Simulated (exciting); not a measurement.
# The N K absorption edge of AlN, electron and core hole interacting

AlN, hexagonal, space group P6₃/mmc (No. 194); a = 3.312 Å and c = 4.188 Å. The absorbing N atom has five Al at 1.91 to 2.09 Å as nearest neighbours. The N K edge comes from the Bethe–Salpeter equation on LDA bands in exciting, an all-electron program, with 16 empty bands on 5 × 5 × 3 k-points and a Lorentzian half width of 0.45 eV. The legend names which part of the interaction between the excited electron and the core hole is kept.

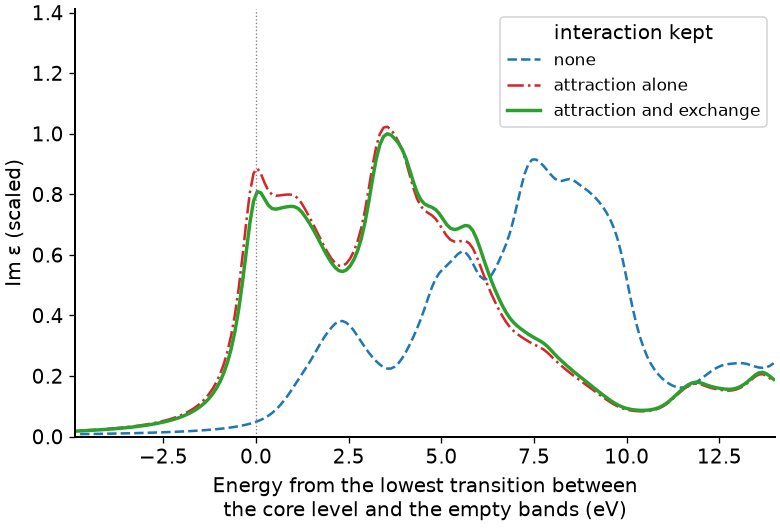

In the range drawn the curve without any interaction is highest at 7.5 eV, the one with the full interaction at 3.6 eV. Of the absorption drawn, the part below 3 eV rises from 13 to 39 %: the attraction between the electron and the hole moves weight down. The first bright line lies within 0.1 eV of the plot's zero. On 75 k-points such energies aren't converged. The exchange part pushes the other way: without it the part below 3 eV would be 41 %. Fine structure above the first lines is partly a ripple of the mesh. This is not the usual form of AlN, which has the space group P6₃mc.

Unless a measurement is named, the values are calculated.

Wall times in the study that this comes from, which may hold more runs than are used here (exciting, LDA, LAPW, AlN, 4 atoms), on shared hosts:

| run | k-mesh | empty bands | hardware | runs | wall time |
| --- | --- | --- | --- | --- | --- |
| SCF | 5×5×4 | – | 4 MPI ranks of Arm Neoverse V1 | 2 | 26 to 27 s each |
| core-level BSE | 5×5×3 | 16 | 4 MPI ranks of Arm Neoverse V1 | 1 | 5.3 min |
| independent-particle core spectrum, from stored matrix elements | 5×5×3 | 16 | 4 threads of Arm Neoverse V1 | 1 | 1.5 s |
| core-level BSE without exchange, from stored matrix elements | 5×5×3 | 16 | 4 threads of Arm Neoverse V1 | 1 | 9 s |

Each time is that of one step. Some steps read the files of earlier runs, which need not all be listed here.
